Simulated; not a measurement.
# Phonon branches of HfSiO₄

Hafnon (HfSiO₄, space group I4₁/amd, No. 141), a = 6.524 Å and c = 5.923 Å. The plot shows phonons computed with LDA from the forces in 2 × 2 × 2 supercells with displaced atoms, at the computed lattice constants. The density of states beside it is slightly smoothed.

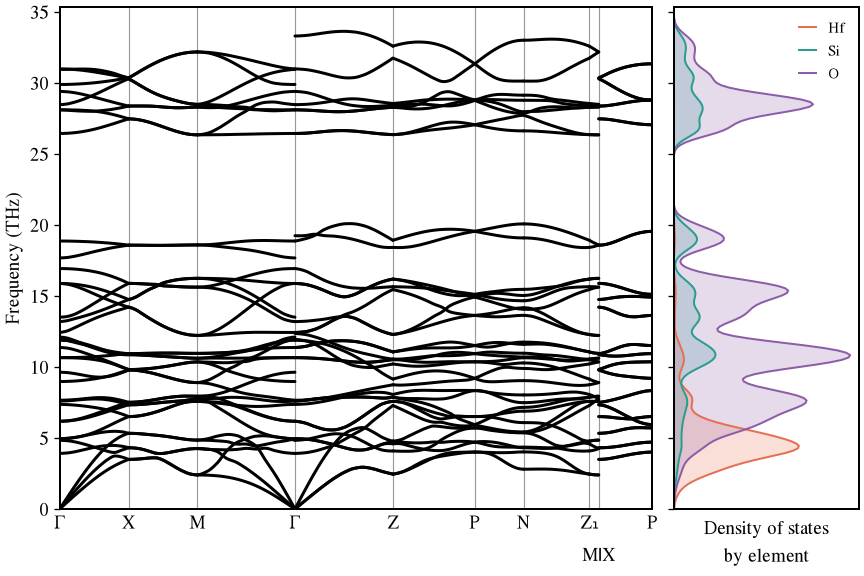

The highest frequency on these lines is 33.63 THz, between Γ and Z, about 50 % of the way from Γ. A gap from 20.08 to 26.34 THz parts the lower 28 branches from the upper 8. The density of states peaks near 10.82 THz; half of all modes lie below 11.27 THz. Along Γ–Z, for example, the two lowest branches coincide: they are the transverse acoustic pair, which reaches 2.46 THz at Z. At 300 K the thermal energy kT corresponds to 6.25 THz; the harmonic heat capacity then reaches 67 % of the classical 3R per mole of atoms. Close to Γ the long-range electric field of the longitudinal optical vibrations matters: towards Z the highest mode starts at 33.30 THz, while without that field no zone-centre mode would lie above 30.98 THz. The splitting depends on the direction from which Γ is reached, so some branches jump there.

Run time: 35 min on 1 × NVIDIA GB200 (shared by up to 2 runs) with 18 threads of Arm Neoverse V2, shared host (finite-displacement phonons and thermal conductivity, LDA, HfSiO4, 12 atoms in the unit cell, k-mesh 6×6×6, cutoff 420 eV, supercell 2×2×2, third-order supercell 2×2×2, dense mesh 11×11×11).
